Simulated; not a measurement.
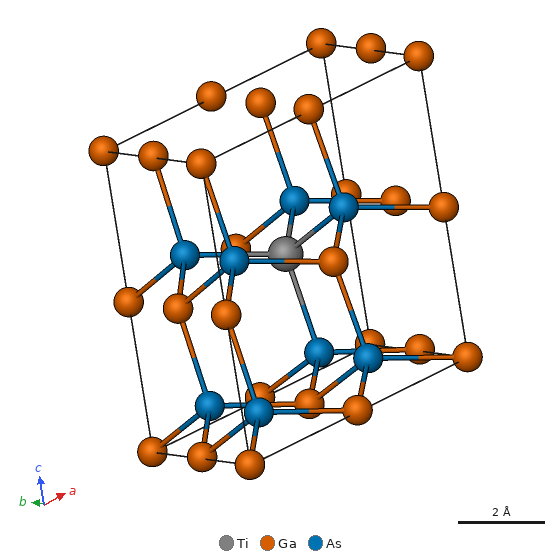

We look at a ball-and-stick model of the crystal from a general direction. The supercell is outlined; an atom on or near a face, edge or corner is repeated at each equivalent position. The host is GaAs, in a cell of 16 sites, and the cell carries a charge of +1.

**Where does the cell differ from the host, and how?**

Titanium on a gallium site (a substitutional impurity). It is bonded to four As in a tetrahedral arrangement at about 2.4 Å.

The numbers come from DFT LDA, scalar-relativistic, plane waves, PAW, using a cutoff energy of 420 eV, Brillouin-zone sampling on a 3×3×3 mesh, Gaussian smearing of 0.02 eV, collinear spins.

**Does the defect carry a magnetic moment?**

No net moment in this solution.

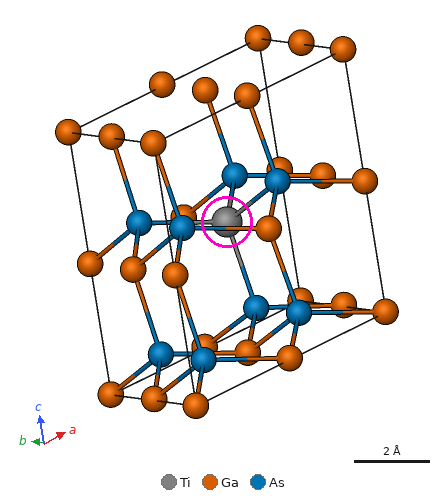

The same cell with a ring at the defect's site.

The atoms were relaxed in the host's cell with the program, DFT LDA, scalar-relativistic, plane waves, PAW.

Timing: the LDA relaxation behind this (16 atoms in its input) took 3.5 min of wall time on 4 threads of Intel Xeon at 2.7 GHz, with a peak memory of 1.9 GiB. The machine was shared, so the time is rough. The program was a development build.
